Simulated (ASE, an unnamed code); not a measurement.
## CuH5C4N2OF2 (P2_1/c) (120 atoms): cost and accuracy of settings

One fixed geometry of CuH5C4N2OF2 (P2_1/c) (120 atoms) is solved on a ladder of settings. A setting counts as converged where the r.m.s. difference of forces stays under 1 % of the r.m.s. force.

Program: the unnamed code. Level of theory: Kohn-Sham DFT, PBE+D4, PAW (set soft_2), plane waves. Results are calculated unless marked as measured.

## (1) The structure

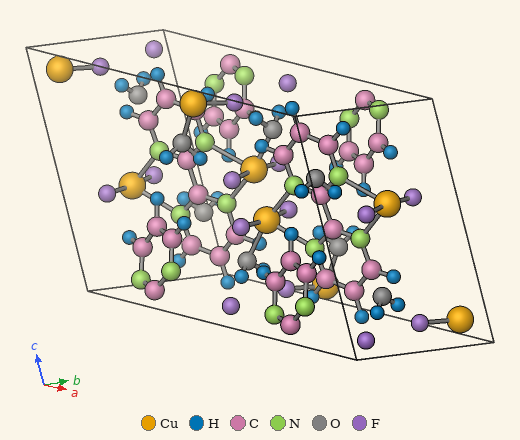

The cell as given, slightly off an axis (copper orange, hydrogen blue, carbon pink, nitrogen green, oxygen grey, fluorine purple). Bonds to atoms that aren't drawn are left out.

The cell holds 120 atoms: 8 Cu, 40 H, 32 C, 16 N, 8 O and 16 F. Cell: a = 16.132 Å, b = 7.611 Å, c = 10.307 Å, α = 90.0°, β = 115.2°, γ = 90.0°. It derives from CuH5C4N2OF2 (P2_1/c), repeated 2×1×1. CuH5C4N2OF2, space group P2_1/c, structure from the Crystallography Open Database, 2 x 1 x 1 conventional cells; every coordinate displaced by a Gaussian of 0.02 Å; bonds to H set to neutron lengths (C-H 1.089, N-H 1.015, O-H 0.983, B-H 1.19 Å) where the listed ones are shorter.

Before any run, some limits are plain. The main run has no spin polarisation, so moments on Cu can't form in it, and no Hubbard term.

## (2) Plane-wave single point

The first run fixes the reference, at a cutoff of 420 eV.

The input, input.yaml:

```yaml
crystal:
  lattice:
    - [16.1322, 0.0, 0.0]
    - [0.0, 7.6108, 0.0]
    - [-4.38544, 0.0, 9.32727]
  atoms:
    - { symbol: Cu, position: [0.05763, 0.09685, 0.91987] }
    - { symbol: Cu, position: [0.44491, 0.60088, 0.58185] }
    - { symbol: Cu, position: [0.442, 0.90292, 0.08183] }
    - { symbol: Cu, position: [0.05579, 0.40393, 0.42001] }
    - { symbol: H, position: [0.13709, 0.14669, 0.24864] }
    - { symbol: H, position: [0.36349, 0.65159, 0.25125] }
    - { symbol: H, position: [0.36099, 0.85325, 0.75266] }
    - { symbol: H, position: [0.13886, 0.3489, 0.74941] }
    - { symbol: H, position: [0.29356, 0.13453, 0.45244] }
    - { symbol: H, position: [0.21025, 0.63061, 0.05027] }
    - { symbol: H, position: [0.21194, 0.86065, 0.5555] }
    - { symbol: H, position: [0.28913, 0.36656, 0.94476] }
    - { symbol: H, position: [0.42209, 0.05247, 0.39422] }
    - { symbol: H, position: [0.07762, 0.55853, 0.10609] }
    - { symbol: H, position: [0.07743, 0.94415, 0.60519] }
    - { symbol: H, position: [0.42064, 0.45112, 0.89529] }
    - { symbol: H, position: [0.44296, 0.00816, 0.67365] }
    - { symbol: H, position: [0.05468, 0.51037, 0.82351] }
    - { symbol: H, position: [0.05304, 0.98663, 0.32421] }
    - { symbol: H, position: [0.44633, 0.48426, 0.1783] }
    - { symbol: H, position: [0.46164, 0.21187, 0.65979] }
    - { symbol: H, position: [0.03396, 0.71267, 0.83048] }
    - { symbol: H, position: [0.03313, 0.78555, 0.33241] }
    - { symbol: H, position: [0.46568, 0.2851, 0.17141] }
    - { symbol: C, position: [0.19782, 0.11432, 0.22778] }
    - { symbol: C, position: [0.3033, 0.60798, 0.27365] }
    - { symbol: C, position: [0.30456, 0.88983, 0.76994] }
    - { symbol: C, position: [0.19677, 0.38439, 0.72865] }
    - { symbol: C, position: [0.28161, 0.1044, 0.33741] }
    - { symbol: C, position: [0.21902, 0.60511, 0.16195] }
    - { symbol: C, position: [0.2188, 0.89748, 0.6613] }
    - { symbol: C, position: [0.28041, 0.3984, 0.8395] }
    - { symbol: C, position: [0.35544, 0.0584, 0.31177] }
    - { symbol: C, position: [0.1456, 0.55581, 0.1895] }
    - { symbol: C, position: [0.14576, 0.94286, 0.69035] }
    - { symbol: C, position: [0.35565, 0.45073, 0.81135] }
    - { symbol: C, position: [0.25442, 0.02241, 0.07495] }
    - { symbol: C, position: [0.24269, 0.52159, 0.42723] }
    - { symbol: C, position: [0.24328, 0.97786, 0.92889] }
    - { symbol: C, position: [0.25828, 0.47825, 0.57768] }
    - { symbol: "N", position: [0.18143, 0.07341, 0.09356] }
    - { symbol: "N", position: [0.31896, 0.57063, 0.40843] }
    - { symbol: "N", position: [0.31716, 0.92674, 0.90675] }
    - { symbol: "N", position: [0.18375, 0.42894, 0.59682] }
    - { symbol: "N", position: [0.34339, 0.01448, 0.1777] }
    - { symbol: "N", position: [0.15813, 0.51043, 0.32164] }
    - { symbol: "N", position: [0.15717, 0.98509, 0.8246] }
    - { symbol: "N", position: [0.34178, 0.48624, 0.673] }
    - { symbol: O, position: [0.45543, 0.12246, 0.72799] }
    - { symbol: O, position: [0.04704, 0.62069, 0.77341] }
    - { symbol: O, position: [0.04638, 0.8767, 0.27337] }
    - { symbol: O, position: [0.45252, 0.37587, 0.22454] }
    - { symbol: F, position: [0.47745, 0.13642, 0.06443] }
    - { symbol: F, position: [0.01921, 0.64015, 0.43505] }
    - { symbol: F, position: [0.01906, 0.86541, 0.93554] }
    - { symbol: F, position: [0.48031, 0.36522, 0.56478] }
    - { symbol: F, position: [0.08561, 0.33788, 0.92088] }
    - { symbol: F, position: [0.41609, 0.84017, 0.58312] }
    - { symbol: F, position: [0.41647, 0.66531, 0.07879] }
    - { symbol: F, position: [0.08394, 0.16238, 0.41236] }
    - { symbol: Cu, position: [0.55343, 0.09841, 0.91931] }
    - { symbol: Cu, position: [0.94312, 0.59644, 0.58192] }
    - { symbol: Cu, position: [0.94386, 0.90207, 0.08533] }
    - { symbol: Cu, position: [0.55725, 0.40133, 0.42048] }
    - { symbol: H, position: [0.63386, 0.14976, 0.24448] }
    - { symbol: H, position: [0.86563, 0.6478, 0.25738] }
    - { symbol: H, position: [0.86198, 0.85462, 0.75185] }
    - { symbol: H, position: [0.63899, 0.35325, 0.75003] }
    - { symbol: H, position: [0.79185, 0.13366, 0.4482] }
    - { symbol: H, position: [0.70886, 0.63044, 0.05006] }
    - { symbol: H, position: [0.7095, 0.86848, 0.55413] }
    - { symbol: H, position: [0.79136, 0.36501, 0.94854] }
    - { symbol: H, position: [0.92239, 0.0567, 0.39468] }
    - { symbol: H, position: [0.57506, 0.55219, 0.09964] }
    - { symbol: H, position: [0.57846, 0.94737, 0.60207] }
    - { symbol: H, position: [0.92611, 0.45029, 0.89818] }
    - { symbol: H, position: [0.9436, 0.01341, 0.67582] }
    - { symbol: H, position: [0.55613, 0.50829, 0.82924] }
    [... 36 atom lines left out ...]
    - { symbol: F, position: [0.52007, 0.85955, 0.93828] }
    - { symbol: F, position: [0.98162, 0.36156, 0.566] }
    - { symbol: F, position: [0.58217, 0.33917, 0.91437] }
    - { symbol: F, position: [0.91533, 0.83729, 0.58352] }
    - { symbol: F, position: [0.91476, 0.66291, 0.08005] }
    - { symbol: F, position: [0.58272, 0.16279, 0.41648] }
kpoints:
  mp_grid: { grid: [1, 2, 2] }
hamiltonian:
  xc: pbe
  dispersion: d4
scf:
  occupations: { method: fermi_dirac, width: 0.05 }
output:
  forces: true
  stress: true
  populations: true
  dos:
    method: { smearing: { sigma: 0.1 } }
    de: 0.1
    projected: { site_lists: { C: [C], Cu: [Cu], F: [F], H: [H], "N": ["N"] } }
  eigenvalues: true
  write_density: true
  write_potential: true
  volumetric_format: npy
  elf: true
```

Run with:

```
> dft run input.yaml --threads 4 --pin off --max-ram 8192MiB --backend cpu --events-out ev --progress --plain --runs-dir out
```

Numbers of over 12 decimals in the logs are rounded to 6 here.

The log of the run:

```text
Engine: dft, aarch64-unknown-linux-gnu
Pseudopotentials: kind: paw
Pseudopotential: Cu, paw, valence charge 19, recommended cutoff 420 eV (normal), Cu.paw
Pseudopotential: H, paw, valence charge 1, recommended cutoff 420 eV (normal), H.paw
Pseudopotential: C, paw, valence charge 4, recommended cutoff 420 eV (normal), C.paw
Pseudopotential: N, paw, valence charge 5, recommended cutoff 420 eV (normal), N.paw
Pseudopotential: O, paw, valence charge 6, recommended cutoff 420 eV (normal), O.paw
Pseudopotential: F, paw, valence charge 7, recommended cutoff 420 eV (normal), F.paw
[... 5 lines on functional and potentials left out ...]
Crystal: 120 atoms, lattice volume = 1145.192 Å³
Basis set: ecut = 420 eV, 22385 PW (Γ), exchange–correlation on 216×108×144 points (8 copies of the dense FFT grid, shifted against one another)
Bands: 400, of which v1, the nominal top of the filled ones, is band 280 counted from 1 (279 counted from 0)
Symmetry: 1 space group operations
Space group: P1 (ITA 1), of the structure as read, at distance tolerance 1.0e-4 Å
k-points: 4
[... 13 lines on functional and potentials left out ...]
Initial density: superposition of atomic densities (neutral atoms: chi_scale 0, normalization atom), corrected by the library's trained network
Initial wavefunctions: pseudopotential atomic-orbital guess
Functional: x = pbe(κ = 0.804, μ = 0.219515), c = pbe(β = 0.066725)
SCF iter   1: F=—  HF=-85285.312567 eV  |F-HF|=—  |Δ(HF+E_count)|=         —  Δρ=1.15e-2  dr2=1.79e0  ethr=1.77e-3  ⟨swp⟩=5.0  Hψ=6031  notcnv=0  defer=407
preconditioner: auto → LDOS  [metal: Δε(μ)=0.006 eV  Ē_g=15.479 eV  σ=0.050 eV  W_gap=0.03  n_scr=266 (ndim 8)  ℏωp=24.4 eV  f_vac=0.163  D(μ)=48.66/eV (n_scr^D=416)  β→1.0]
SCF iter   2: F=—  HF=-85285.094327 eV  |F-HF|=—  |Δ(HF+E_count)|=   2.18e-1  Δρ=8.41e-3  dr2=6.35e-1  ethr=3.20e-4  ⟨swp⟩=3.0  Hψ=2738  notcnv=0  defer=432
SCF iter   3: F=—  HF=-85285.080591 eV  |F-HF|=—  |Δ(HF+E_count)|=   1.37e-2  Δρ=6.23e-3  dr2=3.28e-1  ethr=1.13e-4  ⟨swp⟩=2.0  Hψ=2000  notcnv=0  defer=432
SCF iter   4: F=—  HF=-85285.045526 eV  |F-HF|=—  |Δ(HF+E_count)|=   3.51e-2  Δρ=4.80e-3  dr2=2.53e-1  ethr=5.86e-5  ⟨swp⟩=1.0  Hψ=1168  notcnv=0  defer=432
SCF iter   5: F=—  HF=-85285.028570 eV  |F-HF|=—  |Δ(HF+E_count)|=   1.70e-2  Δρ=3.60e-3  dr2=1.26e-1  ethr=4.52e-5  ⟨swp⟩=1.0  Hψ=1168  notcnv=0  defer=432
SCF iter   6: F=—  HF=-85285.018384 eV  |F-HF|=—  |Δ(HF+E_count)|=   1.02e-2  Δρ=2.70e-3  dr2=6.22e-2  ethr=2.24e-5  ⟨swp⟩=2.0  Hψ=1856  notcnv=0  defer=416
SCF iter   7: F=—  HF=-85285.014632 eV  |F-HF|=—  |Δ(HF+E_count)|=   3.75e-3  Δρ=1.76e-3  dr2=2.84e-2  ethr=1.11e-5  ⟨swp⟩=1.0  Hψ=1184  notcnv=0  defer=416
SCF iter   8: F=—  HF=-85285.014405 eV  |F-HF|=—  |Δ(HF+E_count)|=   2.27e-4  Δρ=1.33e-3  dr2=1.66e-2  ethr=5.08e-6  ⟨swp⟩=2.0  Hψ=1815  notcnv=0  defer=416
SCF iter   9: F=—  HF=-85285.013354 eV  |F-HF|=—  |Δ(HF+E_count)|=   1.05e-3  Δρ=8.72e-4  dr2=7.65e-3  ethr=2.97e-6  ⟨swp⟩=1.0  Hψ=1184  notcnv=0  defer=416
SCF iter  10: F=—  HF=-85285.012953 eV  |F-HF|=—  |Δ(HF+E_count)|=   4.01e-4  Δρ=5.88e-4  dr2=2.71e-3  ethr=1.37e-6  ⟨swp⟩=2.2  Hψ=1800  notcnv=0  defer=416
[...]
SCF iter  14: F=—  HF=-85285.012995 eV  |F-HF|=—  |Δ(HF+E_count)|=   4.73e-4  Δρ=5.42e-5  dr2=3.06e-5  ethr=9.78e-9  ⟨swp⟩=1.5  Hψ=1187  notcnv=0  defer=416
SCF iter  15: F=—  HF=-85285.012995 eV  |F-HF|=—  |Δ(HF+E_count)|=   7.50e-7  Δρ=4.33e-5  dr2=1.94e-5  ethr=5.46e-9  ⟨swp⟩=1.0  Hψ=1184  notcnv=0  defer=416
SCF iter  16: F=—  HF=-85285.012996 eV  |F-HF|=—  |Δ(HF+E_count)|=   3.25e-7  Δρ=3.80e-5  dr2=1.53e-5  ethr=3.47e-9  ⟨swp⟩=2.0  Hψ=1420  notcnv=0  defer=416
SCF iter  17: F=—  HF=-85285.012995 eV  |F-HF|=—  |Δ(HF+E_count)|=   4.79e-7  Δρ=2.29e-5  dr2=5.26e-6  ethr=2.73e-9  ⟨swp⟩=2.0  Hψ=1475  notcnv=0  defer=416
SCF iter  18: F=—  HF=-85285.012995 eV  |F-HF|=—  |Δ(HF+E_count)|=   9.52e-9  Δρ=1.48e-5  dr2=2.06e-6  ethr=9.40e-10  ⟨swp⟩=2.0  Hψ=1462  notcnv=0  defer=416
SCF iter  19: F=—  HF=-85285.012995 eV  |F-HF|=—  |Δ(HF+E_count)|=   9.67e-8  Δρ=1.08e-5  dr2=1.09e-6  ethr=3.67e-10  ⟨swp⟩=2.0  Hψ=1386  notcnv=0  defer=416
SCF iter  20: F=—  HF=-85285.012995 eV  |F-HF|=—  |Δ(HF+E_count)|=   2.52e-8  Δρ=8.62e-6  dr2=7.07e-7  ethr=1.95e-10  ⟨swp⟩=1.5  Hψ=1251  notcnv=0  defer=416
SCF iter  21: F=—  HF=-85285.012995 eV  |F-HF|=—  |Δ(HF+E_count)|=   3.20e-8  Δρ=5.84e-6  dr2=2.98e-7  ethr=1.26e-10  ⟨swp⟩=2.0  Hψ=1535  notcnv=0  defer=416
SCF iter  22: F=—  HF=-85285.012995 eV  |F-HF|=—  |Δ(HF+E_count)|=   1.42e-8  Δρ=3.38e-6  dr2=1.02e-7  ethr=5.33e-11  ⟨swp⟩=2.0  Hψ=1418  notcnv=0  defer=416
SCF iter  23: F=-85285.012995 eV  HF=-85285.012995 eV  |F-HF|=3.59e-8  |Δ(HF+E_count)|=   4.10e-9  Δρ=2.07e-6  dr2=4.33e-8  ethr=1.79e-11  ⟨swp⟩=18.0  Hψ=12938  notcnv=0
SCF 1 converged in 23 iterations: F = -85285.012995 eV  dr2 = 4.33e-8
  greatest PAW one-centre occupation: 1.000 electrons in one spin orbital (limit 2), on the Cu atom at site 3 (counted from 0), in its partial waves of l = 0
SCF converged after 23 iterations
Free energy (F): -85285.012995 eV
Harris-Foulkes:  -85285.012995 eV  (|F-HF|=3.59e-8)
Internal energy: -85284.628229 eV  (E = F + TS)
E sigma→0 (E₀):  -85284.820612 eV
Entropy (-TS):   -0.384766 eV (-3.206 meV/atom)
Fermi energy:    3.598888 eV
--- Per-component energies (eV) ---
  E_band       = -7129.121136
  E_kinetic    = 12614.483913
  E_local      = -86113.853140  (includes V_loc(G=0)·N_el)
  E_nonlocal   = 6394.516139
  E_hartree    = 36162.123185
  E_xc         = -5395.984714
  E_vxc        = -6839.924054  (∫ρ·V_xc dr)
  E_paw        = -23020.174058  (= ΣΔE_a)
  E_vpaw       = -5508.636791  (= ΣTr[D̂ρ^β])
  E_aug_tail   = 0.006024  (compensation charges beyond the density's cutoff)
  E_ewald      = -25914.750071
  E_disp       = -10.995507  (pairwise vdW)
  E_smearing   = -0.384766  (= −TS)
  E_closure    = -0.000000  (closes the sum)
  Σ components = -85285.012995   (vs F -85285.012995, Δ=0.00e0)
--- Forces (eV/Å), atoms counted from 1 ---
  atom   1  Cu     0.03071025     0.24549104    -0.04544653
  atom   2  Cu    -0.44118428    -0.03366890    -0.32149958
  atom   3  Cu    -0.20606784    -0.01452489    -0.25165045
  atom   4  Cu     0.50672838    -0.28310711     0.15401546
  atom   5  H      0.78192292     0.00770433    -0.25409462
  atom   6  H     -1.21647944    -0.53196966     0.54427070
  atom   7  H      1.91715278    -0.50873291    -0.06429667
  atom   8  H     -0.41515591    -0.25696064    -0.27443404
  atom   9  H      0.26104934    -0.27453700    -1.46897037
  atom  10  H     -0.31993324    -0.00293560     0.82791481
  atom  11  H     -0.27550377     0.16130183    -0.28496697
  atom  12  H     -0.13501497    -0.12352787     0.98791489
  atom  13  H      1.06755762    -0.04092177     0.95576018
  atom  14  H     -0.65982344    -0.17694270    -0.42252713
[...]
atom 119  F     -0.07013370    -0.46016258     0.11247035
  atom 120  F      0.14447609    -0.75716869    -0.02057609
  max |Σ_I F_I| component: 2.60e-5 eV/Å
--- Stress (GPa, compression-positive) ---
        1.859585      -0.303322       1.506765
       -0.303322       2.909828       0.060750
        1.506758       0.060750       1.503465
  P = ⅓ Tr σ = 2.0910 GPa (20.910 kbar)
--- Band table (eV) ---
  k-point 0: bands = ["-108.4786", "-108.4256", "-108.3968", "-108.3612", [... 384 levels ...], "14.1451", "14.1958", "14.2378", "14.2664", "14.3115", "14.3231", "14.4066", "14.4746", "14.5279", "14.5523", "14.5875", "14.6326"]
[...]
--- Löwdin populations: 120 sites ---
  site symbol       q [e]
     0     Cu     17.8085
     1     Cu     17.8015
     2     Cu     17.7929
[...]
119      F      7.6151
  spilling = 0.008700 (of n_electrons = 560.000000)
```

It took 1.8 min on 4 threads of Arm Neoverse V2, shared host; peak memory 6 GiB.

The column dr2 measures how far the density is from self-consistency, as an energy; F and HF (Harris–Foulkes) agree once it is small.

The program notes that it cut back its work space to fit the memory limit.

The run gave:

| Property | Result |
| --- | --- |
| free energy | -85285.0130 eV |
| free energy per atom | -710.7084 eV/atom |
| SCF cycles | 23 |
| pressure | 2.091 GPa |
| r.m.s. force component | 0.9262 eV/Å |
| longest force | 3.711 eV/Å |
| Fermi energy | 3.599 eV |
| levels partly filled by over 2 per cent | 31 |
| spilling of the projection | 0.0087 |

The r.m.s. force component of 0.93 eV/Å and the pressure of 2.1 GPa set the scale for the differences below.

## (3) Accuracy high

The program's preset is set to high. The cutoff stays at 420 eV, so this doesn't test the plane-wave basis.

input.yaml, the sections that differ from step 2:

```yaml
output:
  forces: true
  stress: true
  populations: true
  dos:
    method: { smearing: { sigma: 0.15 } }
    de: 0.1
    projected: { site_lists: { C: [C], Cu: [Cu], F: [F], H: [H], "N": ["N"] } }
  eigenvalues: true
accuracy: high
# crystal, kpoints, hamiltonian, scf: as in step 2
```

The log of the run:

```text
[...]
Crystal: 120 atoms, lattice volume = 1145.192 Å³
Basis set: ecut = 420 eV, 22385 PW (Γ), exchange–correlation on 250×120×160 points (8 copies of the dense FFT grid, shifted against one another)
Bands: 400, of which v1, the nominal top of the filled ones, is band 280 counted from 1 (279 counted from 0)
Symmetry: 1 space group operations
[...]
k-points: 4
[...]
SCF iter   1: F=—  HF=-85285.312797 eV  |F-HF|=—  |Δ(HF+E_count)|=         —  Δρ=1.15e-2  dr2=1.79e0  ethr=1.77e-3  ⟨swp⟩=5.0  Hψ=6031  notcnv=0  defer=407
[...]
SCF iter  27: F=—  HF=-85285.012995 eV  |F-HF|=—  |Δ(HF+E_count)|=  3.06e-10  Δρ=4.43e-7  dr2=1.80e-9  ethr=1.29e-12  ⟨swp⟩=2.0  Hψ=1800  notcnv=0
SCF iter  28: F=-85285.012995 eV  HF=-85285.012995 eV  |F-HF|=9.17e-10  |Δ(HF+E_count)|=  5.82e-11  Δρ=3.40e-7  dr2=1.17e-9  ethr=1.00e-12  ⟨swp⟩=3.0  Hψ=3840  notcnv=0
SCF 1 converged in 28 iterations: F = -85285.012995 eV  dr2 = 1.17e-9
[...]
SCF converged after 28 iterations
Free energy (F): -85285.012995 eV
[...]
Internal energy: -85284.628230 eV  (E = F + TS)
E sigma→0 (E₀):  -85284.820613 eV
Entropy (-TS):   -0.384765 eV (-3.206 meV/atom)
Fermi energy:    3.598850 eV
[...]
Σ components = -85285.012995   (vs F -85285.012995, Δ=0.00e0)
--- Forces (eV/Å), atoms counted from 1 ---
  atom   1  Cu     0.03070048     0.24549143    -0.04543735
  atom   2  Cu    -0.44119359    -0.03367308    -0.32149814
  atom   3  Cu    -0.20607088    -0.01452797    -0.25166766
  atom   4  Cu     0.50671519    -0.28309705     0.15402466
[...]
atom 120  F      0.14446658    -0.75714487    -0.02058649
  max |Σ_I F_I| component: 1.42e-5 eV/Å
--- Stress (GPa, compression-positive) ---
        1.859617      -0.303333       1.506770
       -0.303334       2.909880       0.060751
        1.506765       0.060751       1.503525
  P = ⅓ Tr σ = 2.0910 GPa (20.910 kbar)
--- Band table (eV) ---
[...]
--- Löwdin populations: 120 sites ---
  site symbol       q [e]
     0     Cu     17.8085
     1     Cu     17.8015
     2     Cu     17.7929
[...]
119      F      7.6151
  spilling = 0.008700 (of n_electrons = 560.000000)
```

Wall time 2 min (4 threads); peak memory 6.1 GiB; 8 min of CPU time.

Forces differ from the reference by 0.014 meV/Å r.m.s., 0.0015 % of their size, well within a tolerance of 1 %.

## (4) K-mesh 2×3×3

A denser mesh tests the sampling of the Brillouin zone.

input.yaml, as its differences from that of step 3:

```diff
@@ -8,3 +8,3 @@
 kpoints:
-  mp_grid: { grid: [1, 2, 2] }
+  mp_grid: { grid: [2, 3, 3] }
 hamiltonian:
@@ -23,2 +23 @@
   eigenvalues: true
-accuracy: high
```

The log of the run:

```text
[...]
Crystal: 120 atoms, lattice volume = 1145.192 Å³
Basis set: ecut = 420 eV, 22385 PW (Γ), exchange–correlation on 216×108×144 points (8 copies of the dense FFT grid, shifted against one another)
Bands: 400, of which v1, the nominal top of the filled ones, is band 280 counted from 1 (279 counted from 0)
Symmetry: 1 space group operations
[...]
k-points: 10 of 18 (time reversal used)
[...]
SCF iter   1: F=—  HF=-85285.313558 eV  |F-HF|=—  |Δ(HF+E_count)|=         —  Δρ=1.16e-2  dr2=1.81e0  ethr=1.77e-3  ⟨swp⟩=5.0  Hψ=15044  notcnv=0  defer=1034
[...]
SCF iter  23: F=—  HF=-85285.014710 eV  |F-HF|=—  |Δ(HF+E_count)|=   1.16e-8  Δρ=3.22e-6  dr2=1.08e-7  ethr=4.05e-11  ⟨swp⟩=2.0  Hψ=3336  notcnv=0  defer=1040
SCF iter  24: F=-85285.014710 eV  HF=-85285.014710 eV  |F-HF|=9.44e-8  |Δ(HF+E_count)|=  4.37e-11  Δρ=3.09e-6  dr2=9.87e-8  ethr=1.79e-11  ⟨swp⟩=13.5  Hψ=23030  notcnv=0
SCF 1 converged in 24 iterations: F = -85285.014710 eV  dr2 = 9.87e-8
[...]
SCF converged after 24 iterations
Free energy (F): -85285.014710 eV
[...]
Internal energy: -85284.629946 eV  (E = F + TS)
E sigma→0 (E₀):  -85284.822328 eV
Entropy (-TS):   -0.384764 eV (-3.206 meV/atom)
Fermi energy:    3.600194 eV
[...]
Σ components = -85285.014710   (vs F -85285.014710, Δ=0.00e0)
--- Forces (eV/Å), atoms counted from 1 ---
  atom   1  Cu     0.02829080     0.24423050    -0.04498605
  atom   2  Cu    -0.43666812    -0.03188961    -0.32354141
  atom   3  Cu    -0.20341496    -0.01377869    -0.25161108
  atom   4  Cu     0.50343090    -0.28171295     0.15421163
[...]
atom 120  F      0.14639682    -0.76081296    -0.02342886
  max |Σ_I F_I| component: 8.52e-5 eV/Å
--- Stress (GPa, compression-positive) ---
        1.855193      -0.303047       1.512818
       -0.303047       2.907849       0.060785
        1.512812       0.060785       1.509001
  P = ⅓ Tr σ = 2.0907 GPa (20.907 kbar)
--- Band table (eV; the first three rows and the last of 10) ---
[...]
--- Löwdin populations: 120 sites ---
  site symbol       q [e]
     0     Cu     17.8084
     1     Cu     17.8015
     2     Cu     17.7929
[...]
119      F      7.6149
  spilling = 0.008699 (of n_electrons = 560.000000)
```

Elapsed: 8.4 min, on 4 threads; peak memory 4.7 GiB.

Forces differ from the reference by 1.8 meV/Å r.m.s., 0.19 % of their size, well within a tolerance of 1 %. It took 8.4 min and 24 cycles; the reference's time can't be set against it, since the two runs asked for unlike analyses.

(Part 1 of 2 ends here.)

[Logs are printed without paths, hosts, clocks, repeated set-up lines and the standing remarks that a program may print on its own settings, such as how far it seeks lower states.]

[Hosts, paths, dates, database ids (printed as entryN), source tags and the programs' standing remarks are cut or masked in the printed files.]
